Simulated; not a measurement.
# CeCu2Ge2 (I4/mmm): electron–phonon coupling and resistivity

Wanted: the electron–phonon coupling λ, α²F(ω) and the phonon-limited resistivity of CeCu2Ge2 (I4/mmm), on meshes from cheap to dear.

Method: DFT PBEsol, scalar-relativistic, plane waves, PAW, the trivalent lanthanide norm-conserving with 4f in the core; PAW set nc+soft_1.

**What experiment says.**

For CeCu2Ge2 (bulk), “Growth and Properties of Heavy Fermion CeCu2Ge2 and CeFe2Ge2 thin films” (2011, arxiv:1103.5813) quotes earlier work: Sommerfeld coefficient γ (electronic specific heat coefficient) 220 mJ/(mol K²).

## (1) Set-up

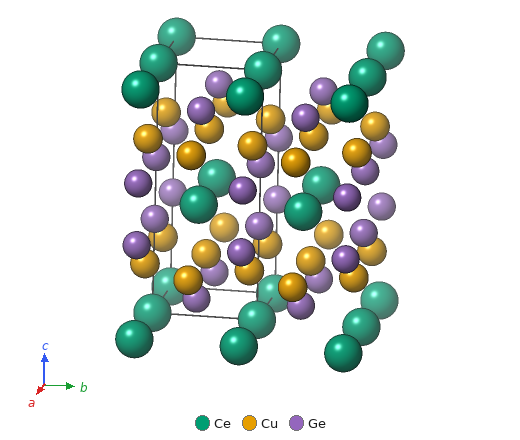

Start, viewed slightly off an axis; cerium teal, copper orange, germanium purple. 2×2×1 cells are drawn. This picture shows the conventional cell, with its axes. Some periodic images of atoms are drawn too.

## (2) Relaxing cell and atoms

The structure is brought to rest under this functional.

input.yaml

```yaml
crystal:
  lattice:
    - [-2.0783710154, 2.0783710154, 5.0627284256]
    - [2.0783710154, -2.0783710154, 5.0627284256]
    - [2.0783710154, 2.0783710154, -5.0627284256]
  atoms:
    - { symbol: Ce, position: [0.0, 0.0, 0.0] }
    - { symbol: Cu, position: [0.25, 0.75, 0.5] }
    - { symbol: Cu, position: [0.75, 0.25, 0.5] }
    - { symbol: Ge, position: [0.62375377, 0.62375377, 0.0] }
    - { symbol: Ge, position: [0.37624623, 0.37624623, 0.0] }
kpoints:
  mp_grid: { grid: [8, 8, 8] }
hamiltonian:
  xc: pbesol
  pseudopotentials:
    kind: paw
    paw:
      Ce: "pseudopotentials/pbe/nc/lanthanide_3plus/Ce.nc.paw"
      folder: soft_1
    xc_functional: pbe
scf:
  occupations: { method: gaussian, width: 0.1 }
output:
  forces: true
  stress: true
  eigenvalues: true
relax:
  adjacent_minimum: "off"
  f_tol: 0.005
  max_steps: 80
  cell: { stress_tol: 0.05 }
```

The run is started by

```bash
$ dft run input.yaml --threads 8 --pin off --max-ram 20480MiB --backend cpu --events-out ev --progress --plain --runs-dir out
```

Numbers of over 12 decimals in the logs are rounded to 6 here.

The log of the run:

```text
Ce: read from a norm-conserving record beside PAW files; such a site has no one-centre terms, and under a hybrid no exact exchange with its core (scaled_semilocal), whatever hamiltonian.pseudopotentials.frozen_core_exchange says
Engine: dft, aarch64-unknown-linux-gnu
Pseudopotentials: kind: paw
Pseudopotential: Ce, nc, valence charge 11, recommended cutoff 653.07327 eV (normal), <dir>
Pseudopotential: Cu, paw, valence charge 19, recommended cutoff 420 eV (normal), soft_1/Cu.paw
Pseudopotential: Ge, paw, valence charge 14, recommended cutoff 420 eV (normal), soft_1/Ge.paw
Functional definition: PBEsol
  exchange = pbesol_x
  correlation = pbesol_c
Crystal: 5 atoms, lattice volume = 87.476 Å³
Basis set: ecut = 653.07327 eV, 3389 PW (Γ), exchange–correlation on 100×100×100 points (8 copies of the dense FFT grid, shifted against one another)
Bands: 47, of which v1, the nominal top of the filled ones, is band 39 counted from 1 (38 counted from 0)
Symmetry: 16 space group operations
Space group: I4/mmm (ITA 139), of the structure as read, at distance tolerance 4.4e-5 Å
k-points: 59 of 512
Non-local potential: Ce, projectors of the file, l = 0: 2, l = 1: 2, l = 2: 2, l = 3: 1
Non-local potential: Cu, projectors of the file, l = 0: 3, l = 1: 2, l = 2: 3, l = 3: 1
Non-local potential: Ge, projectors of the file, l = 0: 2, l = 1: 2, l = 2: 3, l = 3: 1
PAW form: soft (Blöchl's): semilocal exchange-correlation on the pseudo side does not see the compensation charge
PAW frozen core: Cu, regenerated for the run's functional, and the local potential with it (the file was generated under x = pbe(κ = 0.804, μ = 0.219515), c = pbe(β = 0.066725))
PAW frozen core: Ge, regenerated for the run's functional, and the local potential with it (the file was generated under x = pbe(κ = 0.804, μ = 0.219515), c = pbe(β = 0.066725))
PAW one-centre angular grid: Cu, 590 points (default); XC on 64 Gauss nodes
PAW one-centre angular grid: Ge, 590 points (default); XC on 64 Gauss nodes
Initial density: superposition of atomic densities (chi_scale 0.1, normalization cell, long waves kept (reshape's long-wave potential 0.00 eV rms))
Initial wavefunctions: pseudopotential atomic-orbital guess
Functional: x = pbesol(κ = 0.804, μ = 0.123457), c = pbesol(β = 0.046)
SCF iter   1: F=—  HF=-22668.536529 eV  |F-HF|=—  |Δ(HF+E_count)|=         —  Δρ=4.44e-1  dr2=1.51e2  ethr=3.10e-3  ⟨swp⟩=6.1  Hψ=9186  notcnv=0
preconditioner: auto → Kerker (q_TF=auto, 2.671 Å⁻¹)  [metal: Δε(μ)=0.001 eV  Ē_g=14.590 eV  σ=0.100 eV  W_gap=0.01  n_scr=32 (ndim 8)  ℏωp=30.5 eV  f_vac=0.000  D(μ)=10.93/eV (n_scr^D=154)]
SCF iter   2: F=—  HF=-22661.397772 eV  |F-HF|=—  |Δ(HF+E_count)|=    7.14e0  Δρ=2.03e-1  dr2=3.37e1  ethr=3.10e-3  ⟨swp⟩=3.0  Hψ=5956  notcnv=0  defer=109
SCF iter   3: F=—  HF=-22658.987560 eV  |F-HF|=—  |Δ(HF+E_count)|=    2.41e0  Δρ=8.66e-2  dr2=7.35e0  ethr=3.10e-3  ⟨swp⟩=2.3  Hψ=4183  notcnv=0  defer=125
SCF iter   4: F=—  HF=-22658.287496 eV  |F-HF|=—  |Δ(HF+E_count)|=   7.00e-1  Δρ=3.41e-2  dr2=1.39e0  ethr=3.10e-3  ⟨swp⟩=2.2  Hψ=3683  notcnv=0  defer=127
SCF iter   5: F=—  HF=-22658.142043 eV  |F-HF|=—  |Δ(HF+E_count)|=   1.45e-1  Δρ=1.45e-2  dr2=2.87e-1  ethr=1.80e-3  ⟨swp⟩=2.7  Hψ=4425  notcnv=0  defer=131
SCF iter   6: F=—  HF=-22658.072870 eV  |F-HF|=—  |Δ(HF+E_count)|=   6.92e-2  Δρ=5.40e-3  dr2=3.09e-2  ethr=3.73e-4  ⟨swp⟩=2.1  Hψ=5272  notcnv=0  defer=126
SCF iter   7: F=—  HF=-22658.071766 eV  |F-HF|=—  |Δ(HF+E_count)|=   1.10e-3  Δρ=2.47e-3  dr2=4.60e-3  ethr=4.01e-5  ⟨swp⟩=2.6  Hψ=4315  notcnv=0  defer=125
SCF iter   8: F=—  HF=-22658.071085 eV  |F-HF|=—  |Δ(HF+E_count)|=   6.81e-4  Δρ=3.34e-4  dr2=1.51e-4  ethr=5.98e-6  ⟨swp⟩=2.6  Hψ=4390  notcnv=0  defer=125
SCF iter   9: F=—  HF=-22658.071071 eV  |F-HF|=—  |Δ(HF+E_count)|=   1.38e-5  Δρ=7.71e-5  dr2=3.67e-6  ethr=1.96e-7  ⟨swp⟩=2.0  Hψ=4379  notcnv=0  defer=125
SCF iter  10: F=—  HF=-22658.071015 eV  |F-HF|=—  |Δ(HF+E_count)|=   5.56e-5  Δρ=1.33e-5  dr2=2.09e-7  ethr=4.77e-9  ⟨swp⟩=2.9  Hψ=5082  notcnv=0  defer=125
SCF iter  11: F=-22658.071015 eV  HF=-22658.071015 eV  |F-HF|=5.14e-8  |Δ(HF+E_count)|=   6.43e-9  Δρ=5.51e-6  dr2=2.46e-8  ethr=1.30e-10  ⟨swp⟩=11.1  Hψ=12478  notcnv=0
SCF 1 converged in 11 iterations: F = -22658.071015 eV  dr2 = 2.46e-8
  greatest PAW one-centre occupation: 1.000 electrons in one spin orbital (limit 2), on the Cu atom at site 2 (counted from 0), in its partial waves of l = 0
relax step   1: F+E_penalty+E_count = -22658.07101532 eV  Δ(F+E_penalty+E_count) = +0.000e0 eV  max|allowed force component| = 2.307e-1 eV/Å  Δτ_max = 0.0000 Å  P = -0.632 GPa  Ω = 87.476 Å³  (11 SCF iters, dr2 threshold 1.00e-7 eV, accepted)
Crystal: 5 atoms, lattice volume = 87.229 Å³
Basis set: ecut = 653.07327 eV, 3357 PW (Γ), exchange–correlation on 100×100×100 points (8 copies of the dense FFT grid, shifted against one another)
Initial density: handed on by an earlier stage of this run
Initial wavefunctions: those handed on with the density
iter 1 solved again at ethr=1.85e-6 eV; its pass at ethr=3.10e-3 eV (dr2=1.42e-3 eV) is discarded
SCF iter   1: F=—  HF=-22658.075955 eV  |F-HF|=—  |Δ(HF+E_count)|=         —  Δρ=1.63e-3  dr2=1.39e-3  ethr=1.85e-6  ⟨swp⟩=3.0  Hψ=11738  notcnv=0
preconditioner: auto → Kerker (q_TF=auto, 2.672 Å⁻¹)  [metal: Δε(μ)=0.003 eV  Ē_g=15.976 eV  σ=0.100 eV  W_gap=0.01  n_scr=32 (ndim 8)  ℏωp=30.5 eV  f_vac=0.000  D(μ)=1.67/eV (n_scr^D=10)]
SCF iter   2: F=—  HF=-22658.075777 eV  |F-HF|=—  |Δ(HF+E_count)|=   1.78e-4  Δρ=4.75e-4  dr2=1.08e-4  ethr=1.80e-6  ⟨swp⟩=2.0  Hψ=3393  notcnv=0
SCF iter   3: F=—  HF=-22658.075684 eV  |F-HF|=—  |Δ(HF+E_count)|=   9.30e-5  Δρ=3.00e-4  dr2=6.23e-5  ethr=1.41e-7  ⟨swp⟩=2.0  Hψ=4913  notcnv=0
SCF iter   4: F=—  HF=-22658.075677 eV  |F-HF|=—  |Δ(HF+E_count)|=   6.98e-6  Δρ=1.07e-4  dr2=9.94e-6  ethr=8.10e-8  ⟨swp⟩=2.0  Hψ=3360  notcnv=0
SCF iter   5: F=—  HF=-22658.075676 eV  |F-HF|=—  |Δ(HF+E_count)|=   3.43e-7  Δρ=2.88e-5  dr2=8.21e-7  ethr=1.29e-8  ⟨swp⟩=2.0  Hψ=3712  notcnv=0
SCF iter   6: F=—  HF=-22658.075677 eV  |F-HF|=—  |Δ(HF+E_count)|=   2.27e-7  Δρ=1.14e-5  dr2=1.94e-7  ethr=6.49e-10  ⟨swp⟩=5.1  Hψ=10466  notcnv=0
SCF iter   7: F=-22658.075676 eV  HF=-22658.075677 eV  |F-HF|=8.33e-8  |Δ(HF+E_count)|=   4.95e-9  Δρ=7.33e-6  dr2=8.15e-8  ethr=2.51e-10  ⟨swp⟩=3.4  Hψ=7592  notcnv=0
SCF 2 converged in 7 iterations: F = -22658.075676 eV  dr2 = 8.15e-8
[...]
SCF iter   2: F=—  HF=-22658.077090 eV  |F-HF|=—  |Δ(HF+E_count)|=   9.92e-5  Δρ=4.85e-4  dr2=1.14e-4  ethr=1.04e-6  ⟨swp⟩=2.0  Hψ=3364  notcnv=0
SCF iter   3: F=—  HF=-22658.077017 eV  |F-HF|=—  |Δ(HF+E_count)|=   7.38e-5  Δρ=2.72e-4  dr2=5.26e-5  ethr=1.48e-7  ⟨swp⟩=2.0  Hψ=3470  notcnv=0
SCF iter   4: F=—  HF=-22658.077010 eV  |F-HF|=—  |Δ(HF+E_count)|=   7.14e-6  Δρ=9.91e-5  dr2=1.24e-5  ethr=6.83e-8  ⟨swp⟩=2.0  Hψ=3467  notcnv=0
SCF iter   5: F=—  HF=-22658.077007 eV  |F-HF|=—  |Δ(HF+E_count)|=   2.38e-6  Δρ=3.20e-5  dr2=7.45e-7  ethr=1.61e-8  ⟨swp⟩=2.0  Hψ=4507  notcnv=0
SCF iter   6: F=—  HF=-22658.077007 eV  |F-HF|=—  |Δ(HF+E_count)|=   2.22e-7  Δρ=1.56e-5  dr2=2.06e-7  ethr=6.49e-10  ⟨swp⟩=5.2  Hψ=10741  notcnv=0
SCF iter   7: F=-22658.077007 eV  HF=-22658.077007 eV  |F-HF|=1.13e-7  |Δ(HF+E_count)|=   1.26e-7  Δρ=7.69e-6  dr2=8.43e-8  ethr=2.68e-10  ⟨swp⟩=3.6  Hψ=7942  notcnv=0
SCF 3 converged in 7 iterations: F = -22658.077007 eV  dr2 = 8.43e-8
relax step   3: F+E_penalty+E_count = -22658.07700692 eV  Δ(F+E_penalty+E_count) = -1.330e-3 eV  max|allowed force component| = 1.365e-2 eV/Å  Δτ_max = 0.0118 Å  P = -0.030 GPa  Ω = 87.068 Å³  energy of the carried Pulay correction = +1.443e-5 eV  (7 SCF iters, dr2 threshold 5.00e-7 eV, accepted)
[...]
relax step   4: F+E_penalty+E_count = -22658.07708356 eV  Δ(F+E_penalty+E_count) = -7.664e-5 eV  max|allowed force component| = 1.983e-3 eV/Å  Δτ_max = 0.0021 Å  P = +0.043 GPa  Ω = 87.004 Å³  energy of the carried Pulay correction = +1.671e-5 eV  (7 SCF iters, dr2 threshold 1.60e-8 eV, accepted)
[...]
relax step   5: F+E_penalty+E_count = -22658.07706679 eV  Δ(F+E_penalty+E_count) = +1.677e-5 eV  max|allowed force component| = 1.997e-3 eV/Å  Δτ_max = 0.0000 Å  P = +0.043 GPa  Ω = 87.004 Å³  stress off target by 5.00e-2 GPa  SCF on the basis re-selected at this cell (its energy is not comparable with the rows above)  (6 SCF iters)
[...]
relax step   6: F+E_penalty+E_count = -22658.07707143 eV  Δ(F+E_penalty+E_count) = -4.647e-6 eV  max|allowed force component| = 2.326e-4 eV/Å  Δτ_max = 0.0003 Å  P = -0.009 GPa  Ω = 87.046 Å³  energy of the carried Pulay correction = -1.528e-6 eV  (7 SCF iters, dr2 threshold 6.26e-9 eV, accepted)
iter 1 solved again at ethr=2.78e-8 eV; its pass at ethr=3.10e-3 eV (dr2=2.14e-5 eV) is discarded
SCF iter   1: F=—  HF=-22658.077126 eV  |F-HF|=—  |Δ(HF+E_count)|=         —  Δρ=6.24e-5  dr2=4.54e-8  ethr=2.78e-8  ⟨swp⟩=3.9  Hψ=17257  notcnv=0
preconditioner: auto → Kerker (q_TF=auto, 2.673 Å⁻¹)  [metal: Δε(μ)=0.011 eV  Ē_g=15.996 eV  σ=0.100 eV  W_gap=0.06  n_scr=32 (ndim 8)  ℏωp=30.6 eV  f_vac=0.000  D(μ)=1.44/eV (n_scr^D=10)]
SCF iter   2: F=—  HF=-22658.077074 eV  |F-HF|=—  |Δ(HF+E_count)|=   5.20e-5  Δρ=3.15e-5  dr2=1.17e-8  ethr=5.89e-11  ⟨swp⟩=2.3  Hψ=4790  notcnv=0
SCF iter   3: F=—  HF=-22658.077074 eV  |F-HF|=—  |Δ(HF+E_count)|=   7.01e-8  Δρ=6.78e-7  dr2=1.97e-10  ethr=1.51e-11  ⟨swp⟩=1.1  Hψ=2895  notcnv=0
iter 4 did not close the SCF: its close was put off for the readings that it lacked (scf_convergence_deferred on its scf_iter line)
SCF iter   4: F=-22658.077074 eV  HF=-22658.077074 eV  |F-HF|=2.91e-11  |Δ(HF+E_count)|=  1.02e-10  Δρ=1.89e-7  dr2=4.60e-11  ethr=1.00e-12  ⟨swp⟩=2.0  Hψ=4297  notcnv=0
iter 5 did not close the SCF: its close was put off for the readings that it lacked (scf_convergence_deferred on its scf_iter line)
SCF iter   5: F=-22658.077074 eV  HF=-22658.077074 eV  |F-HF|=7.28e-12  |Δ(HF+E_count)|=  7.28e-12  Δρ=1.05e-7  dr2=2.06e-11  ethr=1.00e-12  ⟨swp⟩=1.0  Hψ=2773  notcnv=0
iter 6 did not close the SCF: its close was put off for the readings that it lacked (scf_convergence_deferred on its scf_iter line)
SCF iter   6: F=-22658.077074 eV  HF=-22658.077074 eV  |F-HF|=3.64e-12  |Δ(HF+E_count)|=  3.64e-12  Δρ=3.31e-8  dr2=5.33e-13  ethr=1.00e-12  ⟨swp⟩=1.0  Hψ=2773  notcnv=0
iter 7 did not close the SCF: its close was put off for the readings that it lacked (scf_convergence_deferred on its scf_iter line)
SCF iter   7: F=-22658.077074 eV  HF=-22658.077074 eV  |F-HF|=3.64e-12  |Δ(HF+E_count)|=  3.64e-12  Δρ=2.36e-8  dr2=2.06e-13  ethr=1.00e-12  ⟨swp⟩=1.0  Hψ=2773  notcnv=0
SCF iter   8: F=-22658.077074 eV  HF=-22658.077074 eV  |F-HF|=3.64e-12  |Δ(HF+E_count)|=  3.64e-12  Δρ=8.08e-9  dr2=4.20e-14  ethr=1.00e-12  ⟨swp⟩=2.0  Hψ=7457  notcnv=0
SCF 7 converged in 8 iterations: F = -22658.077074 eV  dr2 = 4.20e-14
relax step   7: F+E_penalty+E_count = -22658.07707369 eV  Δ(F+E_penalty+E_count) = -2.262e-6 eV  max|allowed force component| = 2.298e-4 eV/Å  Δτ_max = 0.0000 Å  P = -0.009 GPa  Ω = 87.046 Å³  stress off target by 1.14e-2 GPa  SCF on the basis re-selected at this cell (its energy is not comparable with the rows above)  (8 SCF iters)
basis re-selected at this cell: Δ(F+E_penalty+E_count) = -2.262e-6 eV, ΔP = -0.000 GPa vs the last step (what re-selecting the basis moved, of the pressure what is left beyond the Pulay correction that the steps carried, after the strain that the cell walked since its last selection, with what the two solves' SCF thresholds leave and, on support functions, any second-order correction that the steps lacked; it is no m [...]
SCF converged after 8 iterations
Free energy (F): -22658.077074 eV
Harris-Foulkes:  -22658.077074 eV  (|F-HF|=3.64e-12)
Internal energy: -22658.069870 eV  (E = F + TS)
E sigma→0 (E₀):  -22658.073472 eV
Entropy (-TS):   -0.007204 eV (-1.441 meV/atom)
Fermi energy:    13.877611 eV
--- Per-component energies (eV) ---
  E_band       = -1011.985755
  E_kinetic    = 939.615637
  E_local      = -15795.139094  (includes V_loc(G=0)·N_el)
  E_nonlocal   = 2286.145881
  E_hartree    = 7051.201030
  E_xc         = -502.487198
  E_vxc        = -482.488421  (∫ρ·V_xc dr)
  E_paw        = -7501.923928  (= ΣΔE_a)
  E_vpaw       = -2062.522509  (= ΣTr[D̂ρ^β])
  E_aug_tail   = 0.000702  (compensation charges beyond the density's cutoff)
  E_ewald      = -9137.731180
  E_core_change = 2.248281  (= ΣΔE_core)
  E_smearing   = -0.007204  (= −TS)
  E_closure    = 0.000000  (closes the sum)
  Σ components = -22658.077074   (vs F -22658.077074, Δ=0.00e0)
--- Forces (eV/Å), atoms counted from 1 ---
  atom   1  Ce     0.00000000     0.00000000     0.00000000
  atom   2  Cu    -0.00000000    -0.00000000    -0.00000000
  atom   3  Cu     0.00000000     0.00000000     0.00000000
  atom   4  Ge    -0.00000000     0.00000000     0.00022980
  atom   5  Ge     0.00000000     0.00000000    -0.00022980
  max |Σ_I F_I| component: 1.39e-17 eV/Å
--- Stress (GPa, compression-positive) ---
       -0.007900      -0.000000       0.000000
       -0.000000      -0.007900      -0.000000
        0.000000      -0.000000      -0.011362
  P = ⅓ Tr σ = -0.0091 GPa (-0.091 kbar)
--- Band table (eV; the first three rows and the last of 59) ---
  k-point 0: bands = [... 35 lower, 11.8319, 11.8319, 13.0466, 14.9940, 14.9940, 16.0394, 16.6400, 17.5111, ... 4 higher]
  k-point 1: bands = [... 35 lower, 11.8098, 12.1921, 12.8324, 13.5522, 15.7097, 16.7734, 17.2005, 17.2085, ... 4 higher]
  k-point 2: bands = [... 35 lower, 11.7652, 12.4236, 12.5872, 12.7367, 16.6487, 17.1510, 17.2245, 17.9465, ... 4 higher]
  k-point 58: bands = [... 35 lower, 12.3077, 13.2233, 13.8780, 15.6425, 15.6458, 15.6458, 15.8956, 16.5908, ... 4 higher]
--- Relaxed structure (5 steps of the walk, 5 accepted, 2 SCFs on fresh bases) ---
  F+E_penalty+E_count = -22658.07707369 eV   max|allowed force component| = 2.298e-4 eV/Å   (the final SCF, on the basis selected at the relaxed cell)
  cell:  # Å, volume = 87.0462 Å³
    - [-2.081193, 2.081193, 5.024181]
    - [2.081193, -2.081193, 5.024181]
    - [2.081193, 2.081193, -5.024181]
  atoms:
    - { symbol: Ce, position: [1.0279379003651921e-19, 1.0279379003651896e-19, 0] }
    - { symbol: Cu, position: [0.250000, 0.75, 0.5] }
    - { symbol: Cu, position: [0.75, 0.250000, 0.5] }
    - { symbol: Ge, position: [0.625821, 0.625821, 0] }
    - { symbol: Ge, position: [0.374179, 0.374179, 0] }
```

Wall time 25 s (8 threads of Arm Neoverse V2, shared host); peak memory 0.92 GiB.

The files freeze the 4f shell of Ce into the core, so its moment is left out.

Relaxation path:

```
step  energy less that of the first step (eV)  largest force component (eV/Å)  pressure (GPa)  volume (Å³)
   1                                   0.0000                          0.2307           -0.63        87.48
   2                                  -0.0047                          0.1141           -0.29        87.23
   3                                  -0.0060                          0.0137           -0.03        87.07
   4                                  -0.0061                          0.0020            0.04        87.00
  5*                                  -0.0061                          0.0020            0.04        87.00
   6                                  -0.0061                          0.0002           -0.01        87.05
  7*                                  -0.0061                          0.0002           -0.01        87.05
```

Relaxation steps marked * repeat the geometry before them on a plane-wave basis chosen anew for their cell, so energy and pressure can jump there.

Forces are held to the 16 operations that the run works with; a distortion that breaks them can't arise in this run.

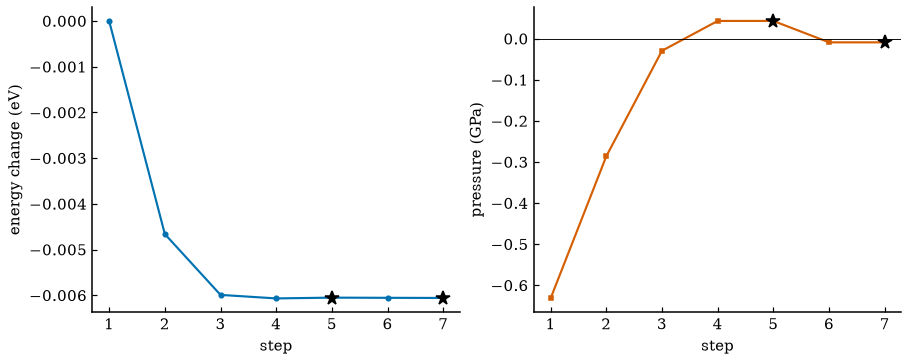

Energy and pressure along the relaxation. Stars mark steps on a basis chosen anew.

```
conventional cell, symmetrised  before   after  change
                         a (Å)   4.157   4.162  +0.1 %
                         b (Å)   4.157   4.162  +0.1 %
                         c (Å)  10.125  10.048  -0.8 %
              volume (Å³/atom)   17.50   17.41  -0.5 %
```

The atoms that moved most (Å, as changes of fractional coordinates times the final cell):

```
atom     dx     dy      dz  length
 Ge4  0.000  0.000   0.021   0.021
 Ge5  0.000  0.000  -0.021   0.021
```

This step gave:

```yaml
pressure: -0.009054 GPa
volume_per_atom: 17.41 Å³/atom
metallic_on_mesh: yes
gap_on_the_k_mesh: 0 eV
```

The largest force is now 2.3e-4 eV/Å and the largest stress component 0.011 GPa.

## (3) Tight relaxation

Phonons are second derivatives about the minimum, so the remaining forces must be small: the thresholds are tightened.

input.yaml, the sections that differ from step 2:

```yaml
crystal:
  lattice:
    - [-2.0811925406, 2.0811925406, 5.0241810719]
    - [2.0811925406, -2.0811925406, 5.0241810719]
    - [2.0811925406, 2.0811925406, -5.0241810719]
  atoms:
    - { symbol: Ce, position: [0.0, 0.0, 0.0] }
    - { symbol: Cu, position: [0.25, 0.75, 0.5] }
    - { symbol: Cu, position: [0.75, 0.25, 0.5] }
    - { symbol: Ge, position: [0.6258211095, 0.6258211095, 0.0] }
    - { symbol: Ge, position: [0.3741788905, 0.3741788905, 0.0] }
kpoints:
  mp_grid: { grid: [10, 10, 10] }
scf:
  occupations: { method: methfessel_paxton, width: 0.2 }
relax:
  adjacent_minimum: "off"
  f_tol: 0.001
  max_steps: 60
  cell: { stress_tol: 0.01 }
# hamiltonian, output: as in step 2
```

The log of the run:

```text
[the first part of the log is left out]
  E_core_change = 2.248281  (= ΣΔE_core)
  E_smearing   = -0.002841  (= −TS)
  E_closure    = -0.000000  (closes the sum)
  Σ components = -22658.071432   (vs F -22658.071432, Δ=0.00e0)
--- Forces (eV/Å), atoms counted from 1 ---
  atom   1  Ce     0.00000000     0.00000000     0.00000000
  atom   2  Cu     0.00000000     0.00000000     0.00000000
  atom   3  Cu     0.00000000    -0.00000000     0.00000000
  atom   4  Ge     0.00000000    -0.00000000    -0.00051277
[...]
P = ⅓ Tr σ = 0.0048 GPa (0.048 kbar)
--- Band table (eV; the first three rows and the last of 102) ---
[...]
--- Relaxed structure (4 steps of the walk, 4 accepted, 1 SCFs on fresh bases) ---
[...]
cell:  # Å, volume = 86.9835 Å³
    - [-2.073078, 2.073078, 5.059944]
    - [2.073078, -2.073078, 5.059944]
    - [2.073078, 2.073078, -5.059944]
  atoms:
    - { symbol: Ce, position: [0, 0, 0] }
    - { symbol: Cu, position: [0.25, 0.75, 0.5] }
    - { symbol: Cu, position: [0.75, 0.25, 0.5] }
    - { symbol: Ge, position: [0.624756, 0.624756, 0] }
    - { symbol: Ge, position: [0.375244, 0.375244, 0] }
```

Wall time 29 s (8 threads); peak memory 1.1 GiB; 3.8 min of CPU time.

Step by step:

```
step  energy less that of the first step (eV)  largest force component (eV/Å)  pressure (GPa)  volume (Å³)
   1                                   0.0000                          0.0713           -0.01        87.05
   2                                  -0.0019                          0.0354            0.14        86.90
   3                                  -0.0022                          0.0039           -0.03        87.01
   4                                  -0.0022                          0.0005            0.00        86.98
   5                                  -0.0022                          0.0005            0.00        86.98
```

The log counts 1 steps on a newly chosen plane-wave basis, not all of them marked here; energy and pressure can jump at such steps.

```
conventional cell, symmetrised  before   after  change
                         a (Å)   4.162   4.146  -0.4 %
                         b (Å)   4.162   4.146  -0.4 %
                         c (Å)  10.048  10.120  +0.7 %
              volume (Å³/atom)   17.41   17.40  -0.1 %
```

The atoms that moved most (Å, as changes of fractional coordinates times the final cell):

```
atom     dx     dy      dz  length
 Ge4  0.000  0.000  -0.011   0.011
 Ge5  0.000  0.000   0.011   0.011
```

This step gave:

```yaml
pressure: 0.004756 GPa
volume_per_atom: 17.40 Å³/atom
```

The largest force is now 5.1e-4 eV/Å and the largest stress component 0.0068 GPa, small enough for phonons.

(Continued in part 2 of 3.)

[Logs are printed without paths, hosts, clocks, repeated set-up lines and the standing remarks that a program may print on its own settings, such as how far it seeks lower states.]

[Hosts, paths, dates, database ids (printed as entryN), source tags and the programs' standing remarks are cut or masked in the printed files.]
